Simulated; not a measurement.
# V_S (+2) in a 72-atom cell of CdS (P6_3mc), part 2 of 2

Aim: the structure, spin and electronic states of V_S in CdS (P6_3mc) with charge +2. The model is a cell of 72 host atoms with 1 S taken out.

Plane-wave PAW DFT, r2SCAN; relaxation and single points of a defect supercell at fixed charge in a uniform background.

So far: Starting point; Geometry, r2SCAN.

### Step 3. Levels and charges at this geometry

Level of this step: plane-wave PAW DFT, r2SCAN; single point of a charged defect supercell on the structure relaxed with r2SCAN; PAW set soft_1.

The relaxed structure is kept and the sampling changed to a 2×2×2 shifted mesh. This run also reports how far each state near the gap is spread.

The sampling is now a 2×2×2 shifted mesh.

qp2.point/input.yaml

```yaml
crystal:
  checkpoint: "../qp2.relax.run"
  host: checkpoint
total_charge: 2
basis:
  ecutwfc: 500
  xc_grid: 2
hamiltonian:
  xc: r2scan
  pseudopotentials: { kind: paw, paw: { folder: soft_1 } }
kpoints:
  mp_grid: { grid: [2, 2, 2], shift: [0.5, 0.5, 0.5] }
scf:
  occupations: { method: fermi_dirac, width: 0.01 }
  max_iter: 60
output:
  forces: true
  eigenvalues: true
  charged_corrections:
    epsilon: [6.29, 6.29, 6.38]
    static_epsilon: [9.82, 9.82, 10.49]
    defect_position: [0.555556, 0.444444, 0.438447]
  eigenstates: { localisation: true }
  populations: true
  band_densities: [{ bands: [v1, v1] }, { bands: [c1, c1] }]
  write_density: true
  write_potential: true
  volumetric_format: npy
checkpoint:
  read: "../qp2.relax.run"
  write: "../qp2.point.run"
  compress: false
  write_wavefunctions: false
  write_every: 100000
```

Launch:

```bash
> dft run input.yaml --threads 6 --pin off --max-ram 37683MiB --backend cuda --events-out ev --progress --plain --runs-dir out
```

Numbers of over 12 decimals in the logs are rounded to 6 here.

The log of the run:

```text
[...]
crystal.checkpoint: the structure is that of <dir>, a `relax` run, at its step 7: its result, under r2scan at a charge of 2 e; 71 atoms read, 0 with a starting moment; crystal.structure_sha256 for this input is
[...]
GPU FFT provider: cuFFT
GPU libraries: cuBLAS 13.8.2, cuFFT 12.4.0, cuSOLVER 12.3.4
Crystal: 71 atoms, lattice volume = 1829.072 Å³
Basis set: ecut = 500 eV, 46549 PW (Γ), exchange–correlation on 192×192×200 points (8 copies of the dense FFT grid, shifted against one another)
Bands: 557, of which v1, the nominal top of the filled ones, is band 464 counted from 1 (463 counted from 0)
Symmetry: 1 space group operations
[...]
k-points: 4 of 8 (time reversal used)
[...]
Stability of the state it starts from, as read at its close in the unpolarized treatment: not read negative (Ritz values of 1 − χ₀K, real part plus size of imaginary part, from 0.96 to 2.7, by its mixing steps under no symmetry)
[...]
GPU buffer pool allocated for 921600 grid points (all kernels)
[...]
SCF iter   7: F=-329430.459997 eV  HF=-329430.459997 eV  |F-HF|=1.47e-8  |Δ(HF+E_count)|=   1.81e-8  Δρ=5.99e-7  dr2=1.43e-8  dr2_τ=5.29e-10  ethr=1.08e-11  ⟨swp⟩=15.2  Hψ=21527  notcnv=0
SCF 1 converged in 7 iterations: F = -329430.459997 eV  dr2 = 1.43e-8
[...]
SCF converged after 7 iterations
Free energy (F): -329430.459997 eV
[...]
Internal energy: -329430.459997 eV  (E = F + TS)
E sigma→0 (E₀):  -329430.459997 eV
Fermi energy:    7.242340 eV
[...]
--- Forces (eV/Å), atoms counted from 1 ---
  atom   1  Cd    -0.02208659     0.00946889     0.00988525
  atom   2  Cd     0.01841252    -0.01257512     0.01492321
  atom   3  S      0.00376198     0.00067782    -0.00018542
  [... 7 atoms left out ...]
  atom  11  S     -0.00406062     0.01996825    -0.02010322
  [... 15 atoms left out ...]
  atom  27  S     -0.01423038    -0.00029372    -0.01432180
  [... 2 atoms left out ...]
  atom  30  Cd     0.00634131     0.00265288     0.00130552
  [... 2 atoms left out ...]
  atom  33  Cd    -0.01472172     0.00833168     0.00333952
  [... 3 atoms left out ...]
  atom  37  Cd     0.00944735    -0.00710538     0.01399806
  [... 4 atoms left out ...]
  atom  42  S     -0.01837397    -0.00527207    -0.01958122
  [... 15 atoms left out ...]
  atom  58  S     -0.00702421     0.01606619    -0.01197674
  [... 2 atoms left out ...]
  atom  61  Cd     0.00164126    -0.00862595     0.00006220
  [... 4 atoms left out ...]
  atom  66  S      0.00093036    -0.00353078    -0.00066183
  [... 5 atoms left out ...]
  max |Σ_I F_I| component: 2.21e-2 eV/Å
[...]
F Makov-Payne    = n/a  (the rows are of the electrons' constant alone; dft place-levels tells what screens the charge)
[...]
--- Band table (eV) ---
[...]
[... further k-points left out ...]
--- Löwdin populations: 71 sites ---
  site symbol       q [e]
     0     Cd     18.6884
     1     Cd     18.6916
     2      S      7.0876
  [... 7 atoms left out ...]
    10      S      7.0884
  [... 15 atoms left out ...]
    26      S      7.0883
  [... 2 atoms left out ...]
    29     Cd     18.7412
  [... 2 atoms left out ...]
    32     Cd     18.7336
  [... 3 atoms left out ...]
    36     Cd     18.7408
  [... 4 atoms left out ...]
    41      S      7.0884
  [... 15 atoms left out ...]
    57      S      7.0882
  [... 2 atoms left out ...]
    60     Cd     18.7412
  [... 4 atoms left out ...]
    65      S      7.0876
  [... 5 atoms left out ...]
  spilling = 0.006895 (of n_electrons = 928.000000)
--- Band densities, each state counted as filled ---
  window                                       electrons  max residual (eV)  cut levels
  bands: [v1, v1]                               2.000000             2.5e-9           0
  bands: [c1, c1]                               2.000000             2.0e-4           0
```

It took 21 s on 1 × NVIDIA H100 80GB HBM3 with 6 threads of AMD EPYC 7R13 (Zen 3), shared host; peak memory 4.3 GiB; 80 s of CPU time.

Under r2SCAN at a 2×2×2 shifted mesh the largest force component on this structure is 0.03 eV/Å.

From eigenstates.tsv, first k-point; energies on the run's zero. The participation number counts the atoms that a state is spread over, of 71; bands count from 0.

```csv
spin,band,energy (eV),occupation,participation,largest share on,share
both,458,5.740,2.00,42.1,S71,0.05
both,459,5.804,2.00,40.2,S15,0.06
both,460,5.811,2.00,41.8,S31,0.05
both,461,5.838,2.00,39.4,S12,0.04
both,462,5.969,2.00,44.7,S54,0.04
both,463,6.024,2.00,39.7,S23,0.05
both,464,8.759,0.00,49.3,Cd61,0.06
both,465,9.219,0.00,26.3,Cd30,0.11
both,466,9.387,0.00,35.7,Cd37,0.11
both,467,9.429,0.00,36.6,Cd30,0.07
both,468,9.684,0.00,45.6,Cd61,0.07
```

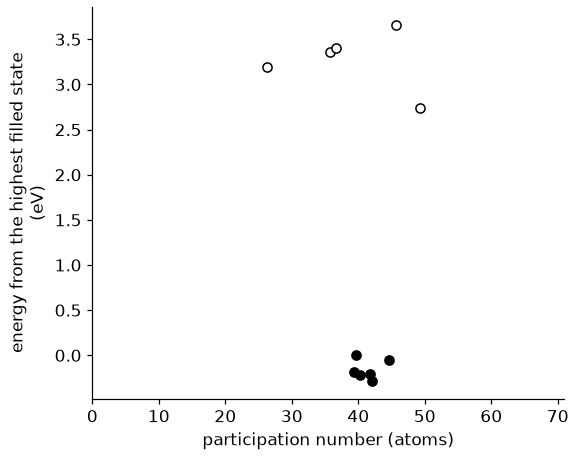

States next to the filling edge at the first k-point: energy against spread. Filled marks are occupied, open marks empty.

Under r2SCAN at the first k-point of a 2×2×2 shifted mesh, the highest filled state is spread over 40 of 71 atoms, and the lowest empty one, 2.74 eV above it, is spread over 49 of 71 atoms.

Valence electrons by atom (Löwdin), nearest atoms first, with the excess over far atoms of the same element, which can also hold differences between inequivalent host sites (the log counts sites from 0):

```csv
atom,distance from the centre (Å),electrons,excess
Cd61,3.16,18.741,0.044
Cd37,3.17,18.741,0.043
Cd30,3.17,18.741,0.044
Cd33,3.27,18.734,0.036
S58,4.16,7.088,-0.014
S66,4.16,7.088,-0.014
S42,4.16,7.088,-0.014
S27,4.17,7.088,-0.014
```

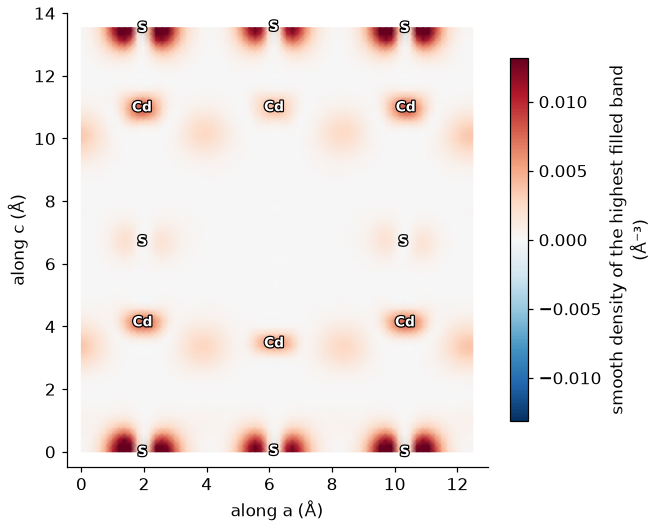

Smooth density of the highest filled band in the ac plane at fractional y = 0.444, through the centre, with atoms of Cd and S within 0.45 Å of it.

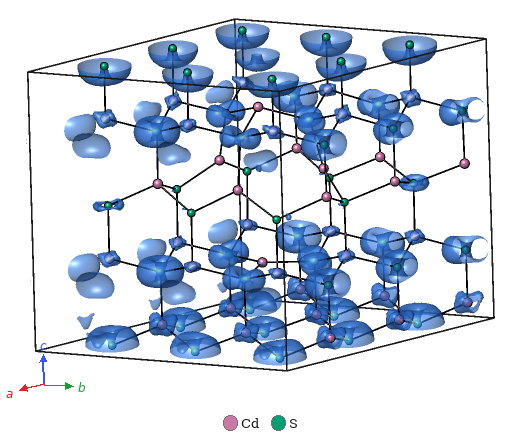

Surface of smooth density of the highest filled band = 0.0051 Å⁻³, which holds about 50 % of the integral of its size.

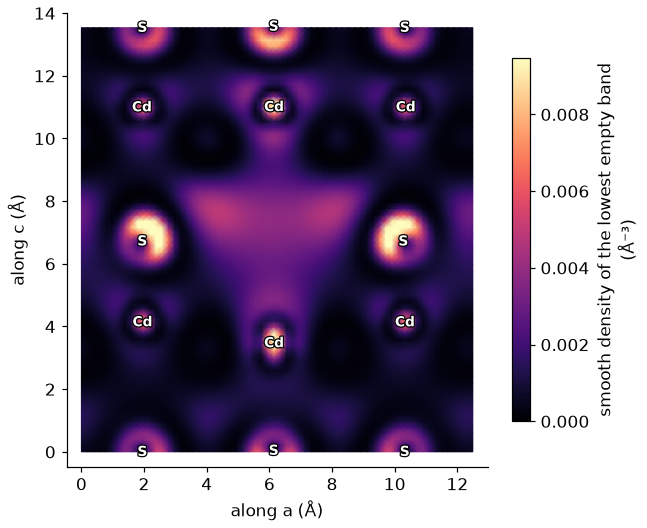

Smooth density of the lowest empty band in the ac plane at fractional y = 0.444, through the centre, with atoms of Cd and S within 0.45 Å of it.

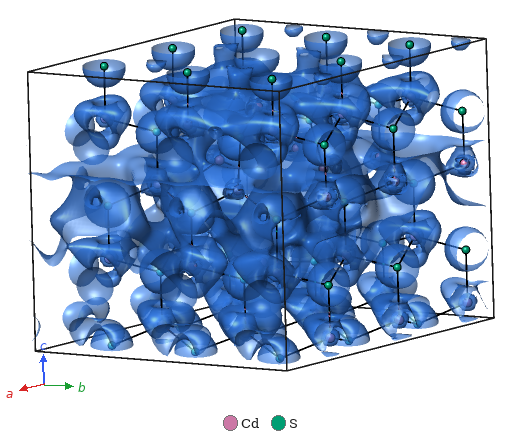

Surface of smooth density of the lowest empty band = 9.4e-4 Å⁻³, which holds about 70 % of the integral of its size.

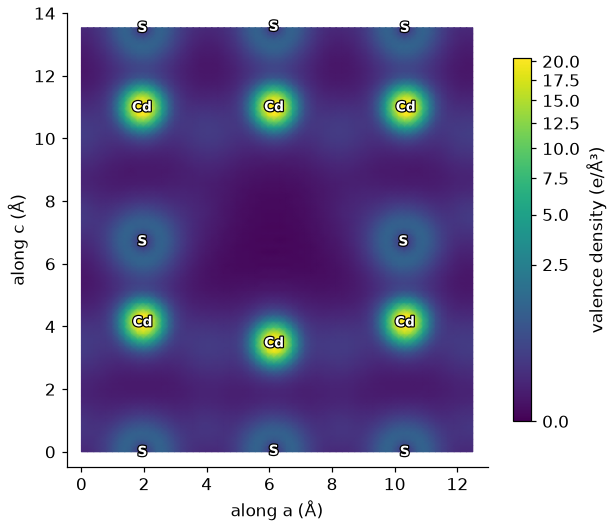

Valence density in the ac plane at fractional y = 0.444, through the centre, with atoms of Cd and S within 0.45 Å of it. It is the smooth field of the valence electrons, not physical close to the nuclei. The colour scale is stretched toward low values.

From the caveats of place-levels on the r2SCAN run of this state at a 2×2×2 shifted mesh, each cut to its opening words:

- charge +2: it parts from the run at its places by a charge that spreads by about 3.3 Å along one vector (1.9 Å or more is wide), by its potential at epsilon [6.29, 6.29, [...]
- charge +2: its displacements don't fall off away from the defect: farther atoms stand 0.031 Å off the host's places

### Step 4. Outcome

```yaml
charge: +2
total_moment: none, the run has no spin polarisation
energy_gained_in_the_first_finished_relaxation_of_this_state_as_set_up: 2.26 eV, from the randomly displaced start
largest_displacement_from_the_ideal_sites: 0.72 Å
atoms_nearest_to_the_centre: Cd 3.16, Cd 3.17, Cd 3.17, Cd 3.27, S 4.16, S 4.16, S 4.16, S 4.17, S 4.17, S 4.17, S 4.18, S 4.20, S 4.20, S 4.21 Å
highest_filled_state_at_the_first_k_point: spread over 40 of 71 atoms
lowest_empty_state_at_the_first_k_point: 2.74 eV above it, spread over 49 of 71 atoms
```

What this shows: At charge +2 the cell relaxes by 2.26 eV from its start (a figure that depends in part on that start) in its first finished relaxation; after the last one (r2SCAN) atoms stand up to 0.72 Å from the ideal sites; at the first k-point the highest filled state is spread over 40 of 71 atoms and the lowest empty one lies 2.74 eV above it. place-levels (r2SCAN) holds charge +2 at 0 μB, and puts (+2/+1) at 1.49 eV (no change of the lowest state) above the valence top, with a gap of 1.63 eV. The energy fell by 2.260 eV from the randomly displaced start; against the sites as typed, Cd33 ends farthest off, by 0.72 Å, once the mean shift is taken out. Against a neutral run at the same places, place-levels reads the difference in charge as wide (3.32 Å where it is widest against the cell, wide from 1.87 Å); the carrier so read can be that of either run. Keep in mind: r2SCAN makes the gap too small and tends to spread out bound carriers; spin–orbit coupling, which can matter with heavy atoms, is left out.

[Logs are printed without paths, hosts, clocks, repeated set-up lines and the standing remarks that a program may print on its own settings, such as how far it seeks lower states.]

[Hosts, paths, dates, database ids (printed as entryN), source tags and the programs' standing remarks are cut or masked in the printed files.]

[A defect's name tells the site on which it was built; relaxed atoms can leave that site.]

[For some hosts the program warned that the k-mesh of the response run may be too coarse for force constants and the static dielectric constant; such warnings are not shown here.]
